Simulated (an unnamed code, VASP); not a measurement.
# Te (Tellurium) in two plane-wave programs

Wanted: the spread between two codes on one cell, functional and k mesh. The cell comes out of the VASP series on this material, whose earlier steps may have relaxed, scaled or displaced it; both programs get it as it stands.

Method: plane waves, with VASP 6.6.1 beside it; band structure at r2SCAN, single point at r2SCAN and band structure at r2SCAN, spin-orbit coupling, in the unnamed code.

### 1. The starting structure

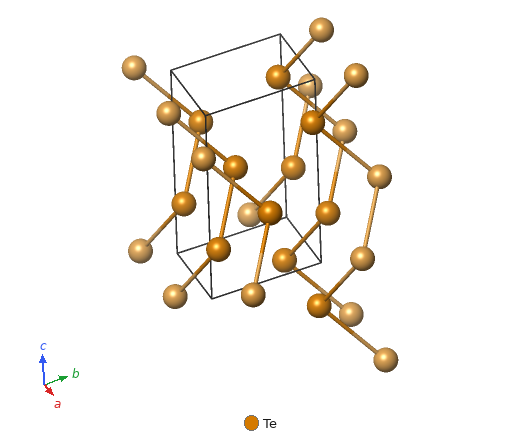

Start, viewed slightly off an axis; tellurium orange. 2×1×1 cells are drawn. Some periodic images of atoms are drawn too.

### 2. The unnamed code: band structure, r2SCAN

The unnamed code runs on its default PAW (the set named soft_2) files.

The same path points are solved in both programs, so levels can be compared one by one.

The input, input.yaml:

```yaml
crystal:
  lattice:
    - [4.6053105293, 0.0, 0.0]
    - [-2.3026552646, 3.9883159107, 0.0]
    - [0.0, 0.0, 5.9185311832]
  atoms:
    - { symbol: Te, position: [0.2547234923, 0.0, 0.3333333333] }
    - { symbol: Te, position: [0.0, 0.2547234923, 0.6666666667] }
    - { symbol: Te, position: [0.7452765077, 0.7452765077, 0.0] }
hamiltonian:
  xc: r2scan
  pseudopotentials: { kind: paw }
kpoints:
  mp_grid: { grid: [5, 5, 4] }
  band_path:
    path:
      - [0.0, 0.0, 0.0]
      - [0.13333, 0.0, 0.0]
      - [0.3, 0.0, 0.0]
      - [0.46667, 0.0, 0.0]
      - [0.46667, 0.06667, 0.0]
      - [0.41111, 0.17778, 0.0]
      - [0.35556, 0.28889, 0.0]
      - [0.28889, 0.28889, 0.0]
      - [0.17778, 0.17778, 0.0]
      - [0.06667, 0.06667, 0.0]
      - [0.0, 0.0, 0.03333]
      - [0.0, 0.0, 0.2]
      - [0.0, 0.0, 0.36667]
      - [0.0, 0.0, 0.5]
      - [0.16667, 0.0, 0.5]
      - [0.3, 0.0, 0.5]
      - [0.46667, 0.0, 0.5]
      - [0.46667, 0.06667, 0.5]
      - [0.41111, 0.17778, 0.5]
      - [0.36667, 0.26667, 0.5]
      - [0.35556, 0.28889, 0.5]
      - [0.33333, 0.33333, 0.5]
      - [0.28889, 0.28889, 0.5]
      - [0.17778, 0.17778, 0.5]
      - [0.06667, 0.06667, 0.5]
      - [0.5, 0.0, 0.46667]
      - [0.5, 0.0, 0.3]
      - [0.5, 0.0, 0.13333]
      - [0.33333, 0.33333, 0.0]
      - [0.33333, 0.33333, 0.16667]
      - [0.33333, 0.33333, 0.33333]
      - [0.33333, 0.33333, 0.5]
    npoints: 1
scf:
  occupations: { method: gaussian, width: 0.05 }
  n_extra_bands: 7
output:
  forces: true
  stress: true
  eigenvalues: true
  write_density: true
  write_potential: true
  elf: true
  volumetric_format: npy
```

The run is started by

```
dft run input.yaml --threads 2 --pin off --max-ram 4608MiB --backend cpu --events-out ev --progress --plain --runs-dir out
```

Numbers of over 12 decimals in the logs are rounded to 6 here.

Output:

```text
scf.n_extra_bands = 7 over 24 filled bands (N_el = 48.0): the run solves 31 bands
Engine: dft, x86_64-unknown-linux-gnu
Pseudopotentials: kind: paw
Pseudopotential: Te, paw, valence charge 16, recommended cutoff 500 eV (meta_gga), Te.paw
Functional definition: r2SCAN
  parameter k0 = 0.174
  parameter k1 = 0.065
  parameter a1 = 4.9479
  exchange = r2scan_x(k0 = k0, k1 = k1, a1 = a1)
  correlation = r2scan_c
Crystal: 3 atoms, lattice volume = 108.708 Å³
Basis set: ecut = 500 eV, 2763 PW (Γ), exchange–correlation on 144×144×180 points (64 copies of the dense FFT grid, shifted against one another)
Bands: 31, of which v1, the nominal top of the filled ones, is band 24 counted from 1 (23 counted from 0)
Symmetry: 6 space group operations
Space group: P3121 (ITA 152), of the structure as read, at distance tolerance 4.8e-5 Å
k-points: 17 of 100 (time reversal used)
Non-local potential: Te, projectors of the file, l = 0: 2, l = 1: 2, l = 2: 2, l = 3: 2
PAW form: soft (Blöchl's): semilocal exchange-correlation on the pseudo side does not see the compensation charge
PAW frozen core: Te, regenerated for the run's functional (the file was generated under x = pbe(κ = 0.804, μ = 0.219515), c = pbe(β = 0.066725))
PAW one-centre angular grid: Te, 590 points (default); XC on 160 Gauss nodes
Initial density: superposition of atomic densities (neutral atoms: chi_scale 0, normalization atom), corrected by the library's trained network
Initial wavefunctions: pseudopotential atomic-orbital guess
Functional: x = r2scan, c = r2scan; τ floored in thin density (d = 2e-4 eV/Å³)
SCF iter   1: F=—  HF=-20984.454955 eV  |F-HF|=—  |Δ(HF+E_count)|=         —  Δρ=3.06e-3  dr2=7.79e-3  dr2_τ=3.32e-3  ethr=1.77e-3  ⟨swp⟩=8.5  Hψ=2663  notcnv=0  defer=1
preconditioner: auto → Resta (q_TF=auto, 2.381 Å⁻¹)  ε∞=3.2  [insulator: Δε(μ)=0.783 eV  Ē_g=10.253 eV  σ=0.050 eV  W_gap=1.00  n_scr=22 (ndim 8)  ℏωp=15.1 eV  f_vac=0.042  D(μ)=0.00/eV (n_scr^D=0)  ε∞_Penn≈3.2]
SCF iter   2: F=—  HF=-20984.465253 eV  |F-HF|=—  |Δ(HF+E_count)|=   1.03e-2  Δρ=1.78e-3  dr2=2.21e-3  dr2_τ=3.62e-5  ethr=1.62e-5  ⟨swp⟩=3.0  Hψ=1151  notcnv=0  defer=39
SCF iter   3: F=—  HF=-20984.466592 eV  |F-HF|=—  |Δ(HF+E_count)|=   1.34e-3  Δρ=5.31e-4  dr2=1.86e-4  dr2_τ=1.81e-5  ethr=4.61e-6  ⟨swp⟩=2.0  Hψ=912  notcnv=0  defer=39
SCF iter   4: F=—  HF=-20984.466560 eV  |F-HF|=—  |Δ(HF+E_count)|=   3.20e-5  Δρ=1.77e-4  dr2=2.13e-5  dr2_τ=6.81e-7  ethr=3.87e-7  ⟨swp⟩=2.0  Hψ=896  notcnv=0  defer=39
SCF iter   5: F=—  HF=-20984.466577 eV  |F-HF|=—  |Δ(HF+E_count)|=   1.77e-5  Δρ=2.42e-5  dr2=5.13e-7  dr2_τ=1.87e-8  ethr=4.44e-8  ⟨swp⟩=2.0  Hψ=896  notcnv=0  defer=39
SCF iter   6: F=-20984.466578 eV  HF=-20984.466578 eV  |F-HF|=3.41e-8  |Δ(HF+E_count)|=   6.23e-7  Δρ=7.61e-6  dr2=7.63e-8  dr2_τ=3.45e-9  ethr=2.08e-10  ⟨swp⟩=15.2  Hψ=4271  notcnv=0
SCF 1 converged in 6 iterations: F = -20984.466578 eV  dr2 = 7.63e-8
  greatest PAW one-centre occupation: 0.997 electrons in one spin orbital (limit 2), on the Te atom at site 1 (counted from 0), in its partial waves of l = 2
NSCF: frozen V_eff on 32 k-points
SCF converged after 6 iterations
Free energy (F): -20984.466578 eV
Harris-Foulkes:  -20984.466578 eV  (|F-HF|=3.41e-8)
Internal energy: -20984.466578 eV  (E = F + TS)
E sigma→0 (E₀):  -20984.466578 eV
Fermi energy:    7.984671 eV
--- Per-component energies (eV) ---
  E_band       = -877.083456
  E_kinetic    = 538.302874
  E_local      = -4056.788577  (includes V_loc(G=0)·N_el)
  E_nonlocal   = -931.570033
  E_hartree    = 2529.193811
  E_xc         = -343.943573
  E_vxc        = -332.922260  (∫ρ·V_xc dr)
  E_paw        = -14058.541978  (= ΣΔE_a)
  E_vpaw       = -1172.961268  (= ΣTr[D̂ρ^β])
  E_aug_tail   = -0.000107  (compensation charges beyond the density's cutoff)
  E_vtau       = 20.478887  (kinetic-family band-sum trace: ∫τ·v_τ [+ j·A + Jᵃ·Aᵃ] dr)
  E_ewald      = -4661.973560
  E_core_change = 0.854566  (= ΣΔE_core)
  E_smearing   = -0.000000  (= −TS)
  E_closure    = -0.000000  (closes the sum)
  Σ components = -20984.466578   (vs F -20984.466578, Δ=0.00e0)
--- Forces (eV/Å), atoms counted from 1 ---
  atom   1  Te    -0.02579973     0.00000000     0.00000000
  atom   2  Te     0.01289986    -0.02234322    -0.00000000
  atom   3  Te     0.01289986     0.02234322     0.00000000
  max |Σ_I F_I| component: 1.73e-17 eV/Å
--- Stress (GPa, compression-positive) ---
        0.005927       0.000000       0.000000
        0.000000       0.005927      -0.000000
        0.000000      -0.000000      -0.072766
  P = ⅓ Tr σ = -0.0203 GPa (-0.203 kbar)
--- Band table (eV; the first three rows and the last of 17) ---
  k-point 0: bands = [... 20 lower, 4.6412, 5.9472, 5.9472, 6.9471, 8.8477, 8.8477, 9.3815, 13.0763, ... 3 higher]
  k-point 1: bands = [... 20 lower, 4.9606, 6.0420, 6.1157, 6.8052, 8.5719, 8.6056, 8.9602, 12.7309, ... 3 higher]
  k-point 2: bands = [... 20 lower, 4.8497, 6.2477, 6.4246, 6.4246, 8.3814, 8.4956, 8.4956, 12.3607, ... 3 higher]
  k-point 16: bands = [... 20 lower, 3.1459, 6.3441, 6.6866, 7.5823, 8.5448, 9.4798, 9.7740, 13.1904, ... 3 higher]
```

It took 14 s on 2 threads of Intel Xeon Platinum 8375C at 2.90GHz (Ice Lake), shared host; peak memory 0.62 GiB; 16 s of CPU time.

### 3. VASP: band structure, r2SCAN

The same cell, functional, mesh and smearing now go to VASP, with its own data sets and cutoff.

Lines of VASP's logs that name or quote its potential files are left out.

The input, INCAR:

```
SYSTEM = Te
PREC = Accurate
ENCUT = 400
EDIFF = 1E-06
NELM = 100
ISMEAR = 0
SIGMA = 0.05
LREAL = .FALSE.
ALGO = Normal
METAGGA = R2SCAN
LASPH = .TRUE.
NBANDS = 22
LORBIT = 11
LWAVE = .FALSE.
LCHARG = .FALSE.
KPAR = 2
```

The input, POSCAR:

```
Te
1.0
    4.6053105293      0.0000000000      0.0000000000
   -2.3026552646      3.9883159107      0.0000000000
    0.0000000000      0.0000000000      5.9185311832
Te
3
Direct
    0.2547234923      0.0000000000      0.3333333333
    0.0000000000      0.2547234923      0.6666666667
    0.7452765077      0.7452765077      0.0000000000
```

The input, KPOINTS:

```
Automatic mesh
0
Gamma
5 5 4
0 0 0
```

The input, KPOINTS_OPT:

```
Line mode
16
Line-mode
Reciprocal
  0.00000000   0.00000000   0.00000000 GAMMA
  0.50000000   0.00000000   0.00000000 M

  0.50000000   0.00000000   0.00000000 M
  0.33333333   0.33333333   0.00000000 K

  0.33333333   0.33333333   0.00000000 K
  0.00000000   0.00000000   0.00000000 GAMMA

  0.00000000   0.00000000   0.00000000 GAMMA
  0.00000000   0.00000000   0.50000000 A

  0.00000000   0.00000000   0.50000000 A
  0.50000000   0.00000000   0.50000000 L

  0.50000000   0.00000000   0.50000000 L
  0.33333333   0.33333333   0.50000000 H

  0.33333333   0.33333333   0.50000000 H
  0.00000000   0.00000000   0.50000000 A

  0.50000000   0.00000000   0.50000000 L
  0.50000000   0.00000000   0.00000000 M

  0.33333333   0.33333333   0.00000000 K
  0.33333333   0.33333333   0.50000000 H
```

PAW data sets: Te (PBE family, release 64).

The run is started by

```
mpirun -np 2 vasp_std
```

Output:

```text
[banner, memory and clock lines left out]
running    2 mpi-ranks, on    1 nodes
 distrk:  each k-point on    1 cores,    2 groups
 distr:  one band on    1 cores,    1 groups

 POSCAR found type information on POSCAR Te
 POSCAR found :  1 types and       3 ions
|                                                                             |
|               ----> ADVICE to this user running VASP <----                  |
|                                                                             |
|     You enforced a specific xc type in the INCAR file but a different       |
|     [... a line on the potential file left out ...]
|     I HOPE YOU KNOW WHAT YOU ARE DOING!                                     |
|                                                                             |

 LDA part: xc-table for (None), standard interpolation
 POSCAR, INCAR and KPOINTS ok, starting setup
 FFT: planning ... GRIDC
 FFT: planning ... GRID_SOFT
 FFT: planning ... GRID
 WAVECAR not read
 entering main loop
       N       E                     dE             d eps       ncg     rms          rms(c)
DAV:   1    -0.910802022737E+01   -0.91080E+01   -0.53871E+03   748   0.539E+02
DAV:   2    -0.752017960095E+02   -0.66094E+02   -0.63012E+02   956   0.105E+02
DAV:   3    -0.792566983431E+02   -0.40549E+01   -0.40224E+01   916   0.264E+01
DAV:   4    -0.793202603941E+02   -0.63562E-01   -0.63554E-01   910   0.391E+00
DAV:   5    -0.793215376854E+02   -0.12773E-02   -0.12773E-02   952   0.512E-01    0.953E+00
DAV:   6    -0.762195071478E+02    0.31020E+01   -0.40117E-01   748   0.352E+00    0.695E+00
DAV:   7    -0.762450609121E+02   -0.25554E-01   -0.82343E-02   938   0.150E+00    0.184E+00
DAV:   8    -0.762417080253E+02    0.33529E-02   -0.11090E-02   808   0.504E-01    0.128E-01
DAV:   9    -0.762418188451E+02   -0.11082E-03   -0.62035E-04   944   0.113E-01    0.870E-02
DAV:  10    -0.762419892924E+02   -0.17045E-03   -0.17707E-04   820   0.685E-02    0.295E-02
DAV:  11    -0.762420114283E+02   -0.22136E-04   -0.31294E-05   914   0.290E-02    0.685E-03
DAV:  12    -0.762420107006E+02    0.72773E-06   -0.19215E-06   844   0.703E-03
   1 F= -.76242011E+02 E0= -.76242011E+02  d E =-.229567E-13
 Start KPOINTS_OPT (optional k-point list driver)
k-point batch [1-17\144]
       N       E                     dE             ncg
DAV:   1     0.103814498137E+04   -0.27565E+04      748
DAV:   2    -0.106688640336E+03   -0.11448E+04     1012
DAV:   3    -0.179616246175E+03   -0.72928E+02      874
DAV:   4    -0.180851166289E+03   -0.12349E+01      962
DAV:   5    -0.180878121213E+03   -0.26955E-01      950
DAV:   6    -0.180879253387E+03   -0.11322E-02     1020
DAV:   7    -0.180879256555E+03   -0.31680E-05      904
DAV:   8    -0.180879256599E+03   -0.44285E-07      624
[...]
k-point batch [137-144\144]
       N       E                     dE             ncg
DAV:   1     0.464399762838E+04   -0.33381E+04      352
DAV:   2     0.412091056626E+04   -0.52309E+03      474
DAV:   3     0.409037031758E+04   -0.30540E+02      448
DAV:   4     0.408983158419E+04   -0.53873E+00      470
DAV:   5     0.408982347001E+04   -0.81142E-02      448
DAV:   6     0.408982310249E+04   -0.36752E-03      478
DAV:   7     0.408982308963E+04   -0.12864E-04      408
DAV:   8     0.408982308892E+04   -0.70425E-06      334
```

Parts of OUTCAR (step 3):

```text
ion  position               nearest neighbor table
   1  0.255  0.000  0.333-   3 2.83   2 2.83   3 3.61   3 3.61   2 3.61   2 3.61
   2  0.000  0.255  0.667-   3 2.83   1 2.83   3 3.61   3 3.61   1 3.61   1 3.61
   3  0.745  0.745  0.000-   2 2.83   1 2.83   2 3.61   1 3.61   1 3.61   2 3.61

  LATTYP: Found a hexagonal cell.
 ALAT       =     4.6053105293
 C/A-ratio  =     1.2851535517

 Subroutine GETGRP returns: Found  6 space group operations
 (whereof  2 operations were pure point group operations)

The static configuration has the point symmetry C_2 .
 The point group associated with its full space group is D_3 .

 Found     17 irreducible k-points:

   k-points           NKPTS =     17   k-points in BZ     NKDIM =     17   number of bands    NBANDS=     22

   dimension x,y,z NGX =    30 NGY =   30 NGZ =   40
   dimension x,y,z NGXF=    60 NGYF=   60 NGZF=   80

   ENCUT  =  400.0 eV  29.40 Ry    5.42 a.u.   7.51  7.51  9.65*2*pi/ulx,y,z

   NELECT =      18.0000    total number of electrons

 k-points in reciprocal lattice and weights: Automatic mesh
   0.00000000  0.00000000  0.00000000       0.010
   0.20000000 -0.00000000  0.00000000       0.060
   0.40000000  0.00000000  0.00000000       0.060
   0.20000000  0.20000000  0.00000000       0.060
   0.40000000  0.20000000  0.00000000       0.060
   0.00000000  0.00000000  0.25000000       0.020
   0.20000000 -0.00000000  0.25000000       0.060
   0.00000000  0.20000000  0.25000000       0.060
   0.40000000  0.00000000  0.25000000       0.060
[...]
0.20000000  0.20000000  0.50000000       0.060
   0.40000000  0.20000000  0.50000000       0.060

 average (electrostatic) potential at core
       1 -94.7456       2 -94.7456       3 -94.7456

 E-fermi :   5.2056

 k-point     1 :       0.0000    0.0000    0.0000
  band No.  band energies     occupation
    ...
      5       2.0102      2.00000
      6       2.0102      2.00000
      7       3.3111      2.00000
      8       3.3111      2.00000
      9       4.3171      2.00000
     10       6.2007      0.00000
     11       6.2007      0.00000
     12       6.7511      0.00000
     13      10.4088      0.00000
     14      10.4088      0.00000
    ...

 k-point     2 :       0.2000   -0.0000    0.0000
  band No.  band energies     occupation
    ...
      5       1.3126      2.00000
      6       1.7520      2.00000
      7       3.5920      2.00000
      8       3.9015      2.00000
      9       4.1402      2.00000
     10       6.1627      0.00000
     11       6.2720      0.00000
     12       6.8523      0.00000
     13       9.7753      0.00000
     14      10.4639      0.00000
    ...

 k-point     3 :       0.4000    0.0000    0.0000
  band No.  band energies     occupation
    ...
      5       0.7060      2.00000
      6       1.4561      2.00000
      7       2.2623      2.00000
      8       3.7728      2.00000
      9       4.0797      2.00000
     10       6.2403      0.00000
     11       6.4035      0.00000
     12       8.4588      0.00000
     13       8.8320      0.00000
     14      11.7936      0.00000
    ...

  Total        0.0097364      0.0097364     -0.0098775      0.0000000      0.0000000      0.0000000
  in kB        0.1434989      0.1434989     -0.1455778      0.0000000      0.0000000      0.0000000
  external PRESSURE =       0.0471400 kB  Pullay stress =       0.0000000 kB

  energy-cutoff  :      400.00
  volume of cell :      108.71
      direct lattice vectors                 reciprocal lattice vectors
     4.605310529  0.000000000  0.000000000     0.217140624  0.125366197  0.000000000
    -2.302655265  3.988315911  0.000000000     0.000000000  0.250732395  0.000000000
     0.000000000  0.000000000  5.918531183     0.000000000  0.000000000  0.168960840

 POSITION                                       TOTAL-FORCE (eV/Angst)
 -----------------------------------------------------------------------------------
      1.17308      0.00000      1.97284         0.004466      0.000000      0.000000
     -0.58654      1.01592      3.94569        -0.002233      0.003868     -0.000000
      1.71611      2.97240      0.00000        -0.002233     -0.003868     -0.000000
 -----------------------------------------------------------------------------------
    total drift:                                0.000001      0.000001      0.000000

  FREE ENERGIE OF THE ION-ELECTRON SYSTEM (eV)
  ---------------------------------------------------
  free  energy   TOTEN  =       -76.2420107006 eV

  energy  without entropy=      -76.2420107006  energy(sigma->0) =      -76.24201070

 total charge
# of ion       s       p       d       tot
------------------------------------------
    1        1.432   1.849   0.041   3.321
    2        1.432   1.849   0.041   3.321
    3        1.432   1.849   0.041   3.321
--------------------------------------------------
tot          4.296   5.547   0.122   9.964

[... 3 further parts left out ...]
```

The run ends at a pressure of 0.00 GPa, with forces up to 0.0045 eV/Å.

### 4. Differences

Known differences besides the PAW data sets themselves: VASP keeps PBE cores, the unnamed code makes them for the functional; the data sets hold 48 valence electrons in the unnamed code (default PAW (the set named soft_2) files) and 18 in VASP; the cutoff is 500 eV in the unnamed code and 400 eV in VASP. Total energies have different zeros and are not compared.

Compared:

| quantity | unnamed code | VASP | difference |
| --- | --- | --- | --- |
| pressure (GPa) | -0.02 | 0.00 | -0.03 |
| gap over the path points (eV) | 0.512 | 0.478 | +0.034 |

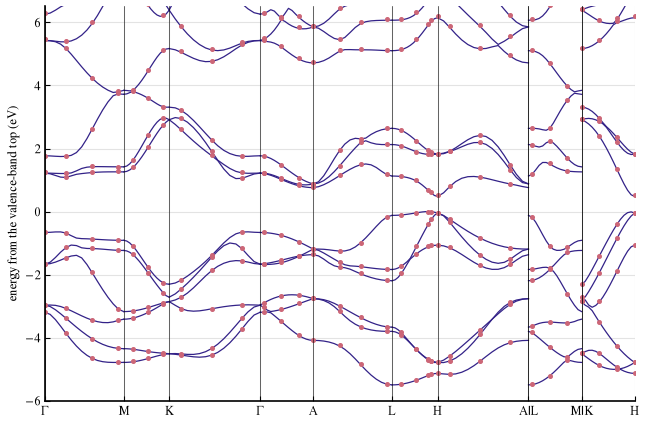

Bands from VASP (lines) and levels from the unnamed code (dots). Dots without a line are higher empty bands that the VASP plot leaves out.

Levels at points of the path, from each program's valence-band top (eV; 4 filled, then empty):

| k (reciprocal lattice) | unnamed code | VASP |
| --- | --- | --- |
| 0.000 0.000 0.000 | -2.97 -1.66 -1.66 -0.66 1.24 1.24 1.77 | -2.97 -1.67 -1.67 -0.66 1.22 1.22 1.77 |
| 0.133 0.000 0.000 | -3.07 -1.46 -1.14 -0.68 1.10 1.23 1.75 | -3.07 -1.47 -1.15 -0.68 1.08 1.21 1.75 |
| 0.300 0.000 0.000 | -3.44 -1.93 -1.17 -0.86 1.25 1.44 2.63 | -3.45 -1.94 -1.18 -0.87 1.24 1.42 2.62 |
| 0.467 0.000 0.000 | -3.45 -3.09 -1.22 -0.90 1.27 1.43 3.75 | -3.45 -3.10 -1.23 -0.91 1.26 1.42 3.73 |
| 0.467 0.067 0.000 | -3.38 -3.15 -1.36 -1.08 1.41 1.63 3.82 | -3.38 -3.15 -1.36 -1.09 1.39 1.62 3.81 |
| 0.411 0.178 0.000 | -3.20 -3.04 -1.94 -1.76 2.05 2.43 3.61 | -3.20 -3.05 -1.94 -1.76 2.03 2.42 3.60 |
| 0.356 0.289 0.000 | -2.92 -2.89 -2.57 -2.25 2.76 2.98 3.33 | -2.93 -2.90 -2.57 -2.26 2.74 2.97 3.33 |
| 0.289 0.289 0.000 | -3.08 -2.71 -2.45 -2.17 2.60 2.96 3.21 | -3.08 -2.72 -2.45 -2.17 2.59 2.95 3.21 |
| 0.178 0.178 0.000 | -3.08 -1.86 -1.45 -1.39 1.79 1.93 2.27 | -3.09 -1.87 -1.45 -1.40 1.77 1.91 2.27 |
| 0.067 0.067 0.000 | -2.96 -1.56 -1.17 -0.65 1.07 1.24 1.76 | -2.96 -1.57 -1.18 -0.65 1.05 1.23 1.75 |

At this near-relaxed geometry the largest component of a force difference is 30 meV/Å. Among the levels compared (up to four filled and three empty ones at each point), filled levels agree within 18 meV and empty ones within 34 meV. The unnamed code's pressure holds a Pulay correction of 0.02 GPa; VASP's holds none.

### 5. Further runs

The difference is large enough to ask for its cause, so further runs change the set-up of one program at a time, as the table lists.

| run | r.m.s. force difference (meV/Å) |
| --- | --- |
| as above | 17 |
| cores kept as stored, as VASP does | 17 |
| unnamed code's all-electron LAPW method | 21 |
| unnamed code's larger PAW set (cutoff 430 eV) | 19 |
| norm-conserving potentials (cutoff 1230 eV) | 23 |

Wall times of the further runs, in the table's order: the unnamed code 6.7 s, the unnamed code 20 s, the unnamed code 6.5 s and the unnamed code 26 s, on 2 threads of Intel Xeon Platinum 8375C at 2.90GHz (Ice Lake), shared host.

(Continued in part 2 of 2.)

[Lines on the potential files, build, host, timing and source positions are cut from VASP's logs without a mark.]

[Logs are printed without paths, hosts, clocks, repeated set-up lines and the standing remarks that a program may print on its own settings, such as how far it seeks lower states.]

[Hosts, paths, dates, database ids (printed as entryN), source tags and the programs' standing remarks are cut or masked in the printed files.]
